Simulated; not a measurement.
**TaCr2: one candidate structure**

Aim: relax TaCr2 from this start, structure listed in a database for this formula (Fd-3m, No. 227), and see where it ends.

Method: DFT PBE, scalar-relativistic, plane waves, PAW.

## 1. Starting point

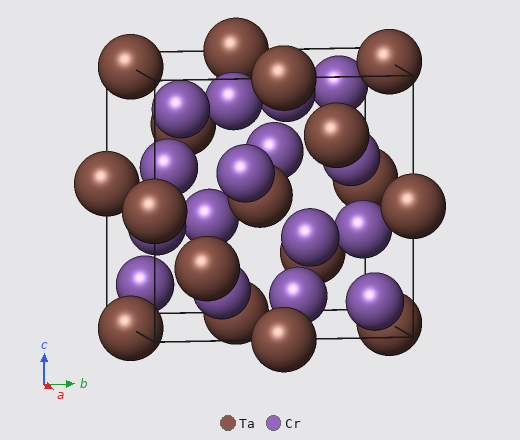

The starting structure, seen slightly off an axis (tantalum brown, chromium purple). The cell drawn here is the conventional one.

Structure file:

```cif
data_structure
_symmetry_space_group_name_H-M 'Fd-3m:1'
_symmetry_Int_Tables_number 227
_cell_length_a 6.8979
_cell_length_b 6.8979
_cell_length_c 6.8979
_cell_angle_alpha 90.000
_cell_angle_beta 90.000
_cell_angle_gamma 90.000
_cell_volume 328.21
loop_
_atom_site_label
_atom_site_type_symbol
_atom_site_symmetry_multiplicity
_atom_site_Wyckoff_symbol
_atom_site_fract_x
_atom_site_fract_y
_atom_site_fract_z
_atom_site_occupancy
Ta1 Ta 8 a 0.25000 0.25000 0.25000 1
Cr1 Cr 16 d 0.37500 0.87500 0.12500 1
```

## 2. Quick check of gap, pressure and forces

The input, input.yaml:

```yaml
crystal:
  lattice:
    - [0.0, 3.4489565263, 3.4489565263]
    - [3.4489565263, 0.0, 3.4489565263]
    - [3.4489565263, 3.4489565263, 0.0]
  atoms:
    - { symbol: Ta, position: [0.75, 0.75, 0.75] }
    - { symbol: Ta, position: [0.5, 0.5, 0.5] }
    - { symbol: Cr, position: [0.125, 0.125, 0.625], spin: 3.0 }
    - { symbol: Cr, position: [0.125, 0.625, 0.125], spin: 3.0 }
    - { symbol: Cr, position: [0.125, 0.125, 0.125], spin: 3.0 }
    - { symbol: Cr, position: [0.625, 0.125, 0.125], spin: 3.0 }
basis:
  ecutwfc: 420
kpoints:
  mp_grid: { grid: [4, 4, 4] }
hamiltonian:
  xc: pbe
scf:
  occupations: { method: gaussian, width: 0.1 }
  lower_state_search: "off"
output:
  forces: true
  stress: true
  eigenvalues: true
  populations: true
magnetization:
  spin_polarized: true
```

Command:

```bash
$ dft run input.yaml --threads 1 --pin off --max-ram 2560MiB --backend cpu --events-out ev --progress --plain --runs-dir out
```

Standard output (excerpt; [...] marks lines left out):

```text
Warning: RAYON_NUM_THREADS=1 ignored (pool sized by the plan → 1); use --threads N
[...]
Pseudopotentials: kind: paw
Pseudopotential: Ta, paw, valence charge 13, recommended cutoff 420 eV (normal), Ta.paw
Pseudopotential: Cr, paw, valence charge 14, recommended cutoff 420 eV (normal), Cr.paw
Functional definition: PBE
[...]
Crystal: 6 atoms, lattice volume = 82.053 Å³
Basis set: ecut = 420 eV, 1639 PW (Γ), exchange–correlation on 72×72×72 points (8 copies of the dense FFT grid, shifted against one another)
Bands: 57, of which v1, the nominal top of the filled ones, is band 41 counted from 1 (40 counted from 0)
Symmetry: 48 space group operations
Space group: Fd-3m (ITA 227), of the structure as read, at distance tolerance 4.3e-5 Å
Magnetic group: BNS 227.128 (UNI 1630), of the structure as read, at distance tolerance 4.3e-5 Å
k-points: 8 of 64
[...]
Starting moments: Σ|m| = 12 μB on 4 of 6 sites
[...]
SCF iter   1: F=—  HF=-33381.219968 eV  |F-HF|=—  |Δ(HF+E_count)|=         —  Δρ=2.34e-1 (↑2.34e-1 ↓5.43e-2)  dr2=5.70e1  dr2_m=1.05e1  M=3.933 μB ∫|m|=4.746 μB  β_m=0.30  ethr=3.10e-3  ⟨swp⟩=4.9  Hψ=2735  notcnv=0
[...]
spin=Collinear: Kerker preconditioning applied to the charge; magnetization (m = ρ↑ − ρ↓) channel mixes plain (no charge-response kernel on spin).
[...]
spin-set hold released at iteration 3 (the charge has settled, or the pull on large starting moments outlasts its swing): the magnetisation degrees of freedom join the quasi-Newton model from the next iteration; the mixer history was flushed
[...]
WARN: the starting moments were not kept: the SCF closed with an absolute magnetisation of 1.5e-5 μB, where they sum to 12 μB in size (4 sites). That is at most 0.1 of that sum. Measured as dr2_m measures the in/out step, that magnetisation stands 5.0e-11 eV from none, at or under the [...]
SCF converged after 17 iterations
Magnetization: -0.0000 μB (41.0000 up, 41.0000 down)
Absolute magnetization: 0.0000 μB (∫|ρ↑−ρ↓|, with the PAW one-centre terms)
Spin contamination: 0.0000 ħ² per cell (⟨S²⟩ above its minimum at these occupations)
Per-site moments (μB) at R_I (Å): [(-3.662137849513168e-7, 1.1796360175859146), (-3.662137851348313e-7, 1.1796360175859144), (-3.2802738640585806e-6, 1.0059969759527856), (-3.2802738642624157e-6, 1.0059969759527856), (-3.280273863821347e-6, 1.0059969759527856), (-3.2802738640930294e-6, [...]
Free energy (F): -33376.200027 eV
[...]
E sigma→0 (E₀):  -33376.176824 eV
Entropy (-TS):   -0.046405 eV (-7.734 meV/atom)
Fermi energy:    19.295279 eV
[...]
--- Forces (eV/Å), atoms counted from 1 ---
  atom   1  Ta    -0.00000000    -0.00000000     0.00000000
  atom   2  Ta    -0.00000000    -0.00000000    -0.00000000
  atom   3  Cr     0.00000000    -0.00000000     0.00000000
  atom   4  Cr     0.00000000    -0.00000000    -0.00000000
  atom   5  Cr     0.00000000    -0.00000000     0.00000000
  atom   6  Cr     0.00000000     0.00000000     0.00000000
[...]
--- Stress (GPa, compression-positive) ---
        3.164009       0.000000       0.000000
       -0.000000       3.164009      -0.000000
        0.000000       0.000000       3.164009
  P = ⅓ Tr σ = 3.1640 GPa (31.640 kbar)
--- Band table (eV; the first three rows and the last of 16) ---
[...]
--- Löwdin populations: 6 sites ---
  site symbol       q [e]    m [muB]
     0     Ta     12.7306    -0.0000
     1     Ta     12.7306    -0.0000
     2     Cr     13.9954    -0.0000
     3     Cr     13.9954    -0.0000
     4     Cr     13.9954    -0.0000
     5     Cr     13.9954    -0.0000
  spilling = 0.006797 (of n_electrons = 82.000000)
```

Wall time 8.1 s (1 thread of Intel Xeon Platinum 8488C (Sapphire Rapids), shared host); peak memory 0.45 GiB.

Per atom:

| atom | Löwdin electrons |
| --- | --- |
| Ta1 | 12.73 |
| Ta2 | 12.73 |
| Cr3 | 14.00 |
| Cr4 | 14.00 |
| Cr5 | 14.00 |
| Cr6 | 14.00 |

The Löwdin counts miss 0.56 of the 82 electrons, which the atomic orbitals do not span, so they are no charges.

The probe gives pressure 3.2 GPa, largest force 0.00 eV/Å, gap on this mesh none (metal). The gap decides the next run's mesh: 10×10×10 points.

[end of part 1 of 2]
